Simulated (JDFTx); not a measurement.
# Single-point calculation of CsAu

CsAu (2 atoms in the cell), computed with Kohn-Sham DFT of a periodic cell, PBEsol, PseudoDojo-SR-PBEsol-0.4.1-standard, no spin polarisation (JDFTx 1.7.0 (patched build)).

The structure derives from an entry of the Crystallography Open Database.

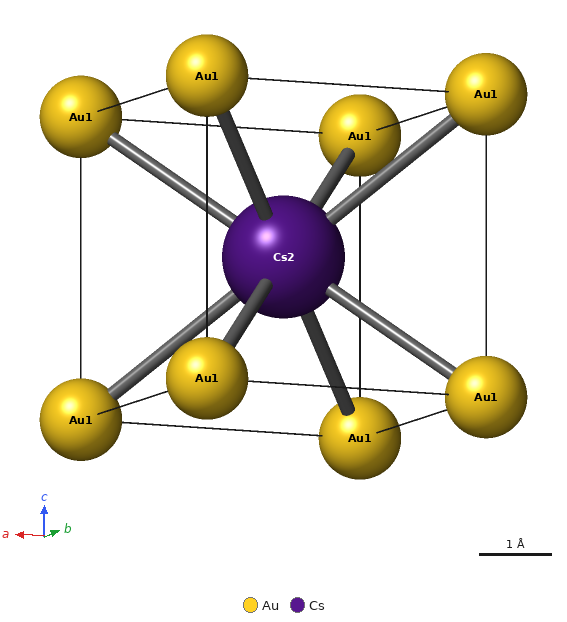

**Figure 1.** The structure (ball-and-stick view of the cell of the calculation, seen at an oblique angle; atoms are numbered from 1 in the order of the input). An atom can appear more than once, as a periodic image.

## Input
```
lattice \
    4.2580000000     0.0000000000     0.0000000000 \
    0.0000000000     4.2580000000     0.0000000000 \
    0.0000000000     0.0000000000     4.2580000000
latt-scale 1.889726124626 1.889726124626 1.889726124626
coords-type Lattice
ion Au     0.0000000000     0.0000000000     0.0000000000 1
ion Cs     0.5000000000     0.5000000000     0.5000000000 1

ion-species pseudo/Au.upf
ion-species pseudo/Cs.upf
elec-cutoff 38 304
elec-ex-corr gga-PBEsol
kpoint-folding 6 6 6
elec-smearing Gauss 0.00036749322
elec-n-bands 21
electronic-SCF nIterations 100 energyDiffThreshold 1e-09
electronic-minimize nIterations 30 energyDiffThreshold 1e-7
converge-empty-states yes
forces-output-coords Cartesian

dump-name run.$VAR
dump End Ecomponents EigStats BandEigs Kpoints Forces Stress
```

Machine: 1 thread of AMD EPYC 7571, 64 GiB of memory available, shared host.

Command:
```bash
jdftx -c 1 -i CsAu.in -o CsAu.out
```

## Output
```
*************** JDFTx 1.7.0 (patched build) ***************

Input parsed successfully to the following command list (including defaults):

basis kpoint-dependent
converge-empty-states yes
coords-type Lattice
core-overlap-check vector
coulomb-interaction Periodic
davidson-band-ratio 1.1
dump End Forces BandEigs EigStats Ecomponents Stress Kpoints
dump-name run.$VAR
elec-cutoff 38 304
elec-eigen-algo Davidson
elec-ex-corr gga-PBEsol
elec-n-bands 21 1
elec-smearing Gauss 0.000367493
electronic-minimize  \
	dirUpdateScheme      FletcherReeves \
	linminMethod         DirUpdateRecommended \
	nIterations          30 \
	history              15 \
	knormThreshold       0 \
	maxThreshold         no \
	energyDiffThreshold  1e-07 \
	nEnergyDiff          2 \
	convergeAll          no \
	alphaTstart          1 \
	alphaTmin            1e-10 \
	updateTestStepSize   yes \
	alphaTreduceFactor   0.1 \
	alphaTincreaseFactor 3 \
	nAlphaAdjustMax      3 \
	wolfeEnergy          0.0001 \
	wolfeGradient        0.9 \
	abortOnFailedStep    no \
	fdTest               no
electronic-scf  \
	nIterations	100 \
	energyDiffThreshold	1e-09 \
	residualThreshold	1e-07 \
	mixFraction	0.5 \
	qMetric	0.8 \
	history	10 \
	nEigSteps	2 \
	eigDiffThreshold	1e-08 \
	mixedVariable	Density \
	qKerker	0.8 \
	qKappa	-1 \
	verbose	no \
	mixFractionMag	1.5
exchange-regularization WignerSeitzTruncated
fluid None
fluid-ex-corr lda-TF lda-PZ
fluid-gummel-loop 10 1.000000e-05
fluid-minimize  \
	dirUpdateScheme      PolakRibiere \
	linminMethod         DirUpdateRecommended \
	nIterations          100 \
	history              15 \
	knormThreshold       0 \
	maxThreshold         no \
	energyDiffThreshold  0 \
	nEnergyDiff          2 \
	convergeAll          no \
	alphaTstart          1 \
	alphaTmin            1e-10 \
	updateTestStepSize   yes \
	alphaTreduceFactor   0.1 \
	alphaTincreaseFactor 3 \
	nAlphaAdjustMax      3 \
	wolfeEnergy          0.0001 \
	wolfeGradient        0.9 \
	abortOnFailedStep    no \
	fdTest               no
fluid-solvent H2O 55.338 ScalarEOS \
	epsBulk 78.4 \
	pMol 0.92466 \
	epsInf 1.77 \
	Pvap 1.06736e-10 \
	sigmaBulk 4.62e-05 \
	Rvdw 2.61727 \
	Res 1.42 \
	tauNuc 343133 \
	poleEl 15 7 1
forces-output-coords Cartesian
ion Au   0.000000000000000   0.000000000000000   0.000000000000000 1
ion Cs   0.500000000000000   0.500000000000000   0.500000000000000 1
ion-species pseudo/Au.upf
ion-species pseudo/Cs.upf
ion-width 0
ionic-minimize  \
	dirUpdateScheme      L-BFGS \
	linminMethod         DirUpdateRecommended \
	nIterations          0 \
	history              15 \
	knormThreshold       0.0001 \
	maxThreshold         no \
	energyDiffThreshold  1e-06 \
	nEnergyDiff          2 \
	convergeAll          no \
	alphaTstart          1 \
	alphaTmin            1e-10 \
	updateTestStepSize   yes \
	alphaTreduceFactor   0.1 \
	alphaTincreaseFactor 3 \
	nAlphaAdjustMax      3 \
	wolfeEnergy          0.0001 \
	wolfeGradient        0.9 \
	abortOnFailedStep    no \
	fdTest               no
kpoint   0.000000000000   0.000000000000   0.000000000000  1.00000000000000
kpoint-folding 6 6 6
latt-move-scale 1 1 1
latt-scale 1.88973 1.88973 1.88973
lattice  \
	   4.257999999999999    0.000000000000000    0.000000000000000  \
	   0.000000000000000    4.257999999999999    0.000000000000000  \
	   0.000000000000000    0.000000000000000    4.257999999999999
lattice-minimize  \
	dirUpdateScheme      L-BFGS \
	linminMethod         DirUpdateRecommended \
	nIterations          0 \
	history              15 \
	knormThreshold       0 \
	maxThreshold         no \
	energyDiffThreshold  1e-06 \
	nEnergyDiff          2 \
	convergeAll          no \
	alphaTstart          1 \
	alphaTmin            1e-10 \
	updateTestStepSize   yes \
	alphaTreduceFactor   0.1 \
	alphaTincreaseFactor 3 \
	nAlphaAdjustMax      3 \
	wolfeEnergy          0.0001 \
	wolfeGradient        0.9 \
	abortOnFailedStep    no \
	fdTest               no
lcao-params -1 1e-06 0.000367493
pcm-variant GLSSA13
perturb-minimize  \
	nIterations            0 \
	algorithm              MINRES \
	residualTol            0.0001 \
	residualDiffThreshold  0.0001 \
	CGBypass               no \
	recomputeResidual      no
spintype no-spin
subspace-rotation-factor 1 yes
symmetries automatic
symmetry-threshold 0.0001

---------- Setting up symmetries ----------

Found 48 point-group symmetries of the bravais lattice
Found 48 space-group symmetries with basis
Applied RMS atom displacement 0 bohrs to make symmetries exact.

---------- Initializing the Grid ----------
R =
[      8.04645            0            0  ]
[            0      8.04645            0  ]
[            0            0      8.04645  ]
unit cell volume = 520.971
G =
[   0.780864          0          0  ]
[          0   0.780864          0  ]
[          0          0   0.780864  ]
Minimum fftbox size, Smin = [  64  64  64  ]
Chosen fftbox size, S = [  64  64  64  ]

---------- Initializing tighter grid for wavefunction operations ----------
R =
[      8.04645            0            0  ]
[            0      8.04645            0  ]
[            0            0      8.04645  ]
unit cell volume = 520.971
G =
[   0.780864          0          0  ]
[          0   0.780864          0  ]
[          0          0   0.780864  ]
Minimum fftbox size, Smin = [  48  48  48  ]
Chosen fftbox size, S = [  48  48  48  ]

---------- Exchange Correlation functional ----------
Initalized PBEsol GGA exchange.
Initalized PBEsol GGA correlation.

---------- Setting up pseudopotentials ----------
Width of ionic core gaussian charges (only for fluid interactions / plotting) set to 0

Reading pseudopotential file 'pseudo/Au.upf':
  'Au' pseudopotential, 'PBESOL' functional
  Generated using ONCVPSP code by D. R. Hamann
  19 valence electrons, 4 orbitals, 7 projectors, 1001 radial grid points, with lMax = 3
    5S    l: 0   occupation:  2.0   eigenvalue: -3.985004
    5P    l: 1   occupation:  6.0   eigenvalue: -2.197789
    5D    l: 2   occupation: 10.0   eigenvalue: -0.253637
    6S    l: 0   occupation:  1.0   eigenvalue: -0.213166
  Core radius for overlap checks: 1.57 bohrs.

Reading pseudopotential file 'pseudo/Cs.upf':
  'Cs' pseudopotential, 'PBESOL' functional
  Generated using ONCVPSP code by D. R. Hamann
  9 valence electrons, 3 orbitals, 8 projectors, 1001 radial grid points, with lMax = 3
    5S    l: 0   occupation:  2.0   eigenvalue: -0.984456
    5P    l: 1   occupation:  6.0   eigenvalue: -0.497784
    6S    l: 0   occupation:  1.0   eigenvalue: -0.076577
  WARNING: large normalization error in atomic orbital 2s (integral: 0.963582).
  Core radius for overlap checks: 2.04 bohrs.

Initialized 2 species with 2 total atoms.

Folded 1 k-points by 6x6x6 to 216 k-points.

---------- Setting up k-points, bands, fillings ----------
Reduced to 20 k-points under symmetry.
Computing the number of bands and number of electrons
Calculating initial fillings.
nElectrons:  28.000000   nBands: 21   nStates: 20

----- Setting up reduced wavefunction bases (one per k-point) -----
average nbasis = 5827.301 , ideal nbasis = 5828.851

---------- Setting up ewald sum ----------
Optimum gaussian width for ewald sums = 2.859848 bohr.
Real space sum over 1331 unit cells with max indices [  5  5  5  ]
Reciprocal space sum over 2197 terms with max indices [  6  6  6  ]

---------- Allocating electronic variables ----------
Initializing wave functions:  linear combination of atomic orbitals
Note: number of bands (21) exceeds available atomic orbitals (15)
Au pseudo-atom occupations:   s ( 2 1 )  p ( 6 )  d ( 10 )
Cs pseudo-atom occupations:   s ( 2 1 )  p ( 6 )
	FillingsUpdate:  mu: +0.300000000  nElectrons: 28.000000
LCAOMinimize: Iter:   0  F: -158.4054131835276280  |grad|_K:       -nan  alpha:  1.000e+00
LCAOMinimize: |grad|_K=-nan. Stopping ...

-------- Electronic minimization -----------
Will mix electronic density at each iteration.
	FillingsUpdate:  mu: +0.300000000  nElectrons: 28.000000
	FillingsUpdate:  mu: +0.291275572  nElectrons: 28.000000
SCF: Cycle:  0   F: -158.391950475146729   dF: +1.346e-02   |Residual|: 1.213e-01   |deigs|: 1.936e-01
	FillingsUpdate:  mu: +0.288314015  nElectrons: 28.000000
SCF: Cycle:  1   F: -158.438457026199444   dF: -4.651e-02   |Residual|: 3.843e-02   |deigs|: 4.342e-02
	FillingsUpdate:  mu: +0.287550899  nElectrons: 28.000000
SCF: Cycle:  2   F: -158.438896426102673   dF: -4.394e-04   |Residual|: 1.855e-02   |deigs|: 3.744e-03
	FillingsUpdate:  mu: +0.286274313  nElectrons: 28.000000
SCF: Cycle:  3   F: -158.439024294585636   dF: -1.279e-04   |Residual|: 6.858e-03   |deigs|: 2.081e-03
	FillingsUpdate:  mu: +0.286022064  nElectrons: 28.000000
SCF: Cycle:  4   F: -158.438971398392994   dF: +5.290e-05   |Residual|: 1.025e-02   |deigs|: 4.400e-03
	FillingsUpdate:  mu: +0.285939051  nElectrons: 28.000000
SCF: Cycle:  5   F: -158.439106246931004   dF: -1.348e-04   |Residual|: 2.891e-03   |deigs|: 1.704e-03
	FillingsUpdate:  mu: +0.285976489  nElectrons: 28.000000
SCF: Cycle:  6   F: -158.439123994332789   dF: -1.775e-05   |Residual|: 3.460e-04   |deigs|: 8.691e-04
	FillingsUpdate:  mu: +0.285962923  nElectrons: 28.000000
SCF: Cycle:  7   F: -158.439125728492741   dF: -1.734e-06   |Residual|: 5.513e-04   |deigs|: 5.750e-05
	FillingsUpdate:  mu: +0.285947595  nElectrons: 28.000000
SCF: Cycle:  8   F: -158.439127869277286   dF: -2.141e-06   |Residual|: 4.447e-04   |deigs|: 1.303e-04
	FillingsUpdate:  mu: +0.285944008  nElectrons: 28.000000
SCF: Cycle:  9   F: -158.439128979013731   dF: -1.110e-06   |Residual|: 9.111e-05   |deigs|: 1.607e-04
	FillingsUpdate:  mu: +0.285947297  nElectrons: 28.000000
SCF: Cycle: 10   F: -158.439129536896928   dF: -5.579e-07   |Residual|: 1.375e-04   |deigs|: 8.101e-05
	FillingsUpdate:  mu: +0.285948605  nElectrons: 28.000000
SCF: Cycle: 11   F: -158.439129965073334   dF: -4.282e-07   |Residual|: 1.738e-04   |deigs|: 5.086e-05
	FillingsUpdate:  mu: +0.285948683  nElectrons: 28.000000
SCF: Cycle: 12   F: -158.439130179577120   dF: -2.145e-07   |Residual|: 1.526e-04   |deigs|: 2.697e-05
	FillingsUpdate:  mu: +0.285948387  nElectrons: 28.000000
SCF: Cycle: 13   F: -158.439130349776974   dF: -1.702e-07   |Residual|: 1.338e-04   |deigs|: 1.507e-04
	FillingsUpdate:  mu: +0.285948229  nElectrons: 28.000000
SCF: Cycle: 14   F: -158.439130439560586   dF: -8.978e-08   |Residual|: 3.754e-05   |deigs|: 7.518e-05
	FillingsUpdate:  mu: +0.285948005  nElectrons: 28.000000
SCF: Cycle: 15   F: -158.439130502151443   dF: -6.259e-08   |Residual|: 3.403e-05   |deigs|: 4.176e-05
	FillingsUpdate:  mu: +0.285947984  nElectrons: 28.000000
SCF: Cycle: 16   F: -158.439130530850946   dF: -2.870e-08   |Residual|: 5.306e-05   |deigs|: 2.145e-05
	FillingsUpdate:  mu: +0.285948419  nElectrons: 28.000000
SCF: Cycle: 17   F: -158.439130562401488   dF: -3.155e-08   |Residual|: 2.926e-05   |deigs|: 3.523e-05
	FillingsUpdate:  mu: +0.285948497  nElectrons: 28.000000
SCF: Cycle: 18   F: -158.439130557307067   dF: +5.094e-09   |Residual|: 9.901e-05   |deigs|: 2.748e-05
	FillingsUpdate:  mu: +0.285948782  nElectrons: 28.000000
SCF: Cycle: 19   F: -158.439130562550389   dF: -5.243e-09   |Residual|: 1.163e-04   |deigs|: 1.667e-05
	FillingsUpdate:  mu: +0.285947942  nElectrons: 28.000000
SCF: Cycle: 20   F: -158.439130586569519   dF: -2.402e-08   |Residual|: 3.625e-05   |deigs|: 3.679e-05
	FillingsUpdate:  mu: +0.285947088  nElectrons: 28.000000
SCF: Cycle: 21   F: -158.439130564977006   dF: +2.159e-08   |Residual|: 1.160e-04   |deigs|: 2.539e-05
	FillingsUpdate:  mu: +0.285947700  nElectrons: 28.000000
SCF: Cycle: 22   F: -158.439130590478612   dF: -2.550e-08   |Residual|: 1.002e-05   |deigs|: 3.444e-05
	FillingsUpdate:  mu: +0.285947738  nElectrons: 28.000000
SCF: Cycle: 23   F: -158.439130591903620   dF: -1.425e-09   |Residual|: 1.023e-05   |deigs|: 5.015e-06
	FillingsUpdate:  mu: +0.285947739  nElectrons: 28.000000
SCF: Cycle: 24   F: -158.439130593147894   dF: -1.244e-09   |Residual|: 1.116e-05   |deigs|: 1.018e-05
	FillingsUpdate:  mu: +0.285947775  nElectrons: 28.000000
SCF: Cycle: 25   F: -158.439130593113077   dF: +3.482e-11   |Residual|: 2.258e-05   |deigs|: 8.283e-06
	FillingsUpdate:  mu: +0.285947900  nElectrons: 28.000000
SCF: Cycle: 26   F: -158.439130593529057   dF: -4.160e-10   |Residual|: 2.307e-05   |deigs|: 6.651e-06
	FillingsUpdate:  mu: +0.285947903  nElectrons: 28.000000
SCF: Cycle: 27   F: -158.439130594239430   dF: -7.104e-10   |Residual|: 1.331e-05   |deigs|: 6.401e-06
SCF: Converged (|Delta E|<1.000000e-09 for 2 iters).

Setting wave functions to eigenvectors of Hamiltonian
Converging empty states (this may take a while):
EmptyStates: None of the convergence criteria satisfied.
|deigs|: 1.465e-04

# Stress tensor in Cartesian coordinates [Eh/a0^3]:
[  3.07162e-05            0            0  ]
[            0  3.07162e-05            0  ]
[            0            0  3.07162e-05  ]

# Ionic positions in lattice coordinates:
ion Au   0.000000000000000   0.000000000000000   0.000000000000000 1
ion Cs   0.500000000000000   0.500000000000000   0.500000000000000 1

# Forces in Cartesian coordinates:
force Au   0.000000000000000  -0.000000000000000   0.000000000000000 1
force Cs  -0.000000000000000   0.000000000000000  -0.000000000000000 1

# Energy components:
   Eewald =      -94.9702576020132625
       EH =       50.2589081690735355
     Eloc =     -147.5556790303639616
      Enl =        5.7415373889901975
      Exc =      -31.9299278822444350
 Exc_core =       12.3659329444017523
       KE =       47.6503554179167423
-------------------------------------
     Etot =     -158.4391305942394297
       TS =        0.0000000000000001
-------------------------------------
        F =     -158.4391305942394297

IonicMinimize: Iter:   0  F: -158.439130594239430  |grad|_K:       -nan
IonicMinimize: None of the convergence criteria satisfied after 0 iterations.

#--- Lowdin population analysis ---
# oxidation-state Au -0.547
# oxidation-state Cs +0.647

Dumping 'run.eigStats' ...
	eMin: -3.555742 at state 1 ( [ +0.000000 +0.000000 +0.166667 ] spin 0 )
	HOMO: +0.256595 at state 19 ( [ +0.500000 +0.500000 +0.500000 ] spin 0 )
	mu  : +0.285948
	LUMO: +0.289641 at state 3 ( [ +0.000000 +0.000000 +0.500000 ] spin 0 )
	eMax: +0.651017 at state 16 ( [ +0.333333 +0.333333 +0.333333 ] spin 0 )
	HOMO-LUMO gap: +0.033046
	Optical gap  : +0.056516 at state 19 ( [ +0.500000 +0.500000 +0.500000 ] spin 0 )
WARNING: the last solve of the electrons (or of bands or displaced states from it) ended unconverged.
Done!
```

## Key numbers

| quantity | value |
| --- | --- |
| outcome | converged |
| space group (tolerance 0.01 Å) | Pm-3m (221) |
| electrons treated | 28 |
| free energy | −4311.3484 eV |
| gap on the k-point mesh | 0.90 eV |
| pressure | −0.90 GPa |
| largest force (length of the vector) | under 0.001 eV/Å |
| wall time | 5.9 min |
| peak memory | 0.2 GiB |

## Notes

Notes on the run: WARNING: large normalization error in atomic orbital 2s (integral: 0.963582); WARNING: the last solve of the electrons (or of bands or displaced states from it) ended unconverged. Spin–orbit coupling is left out, which matters for Au.
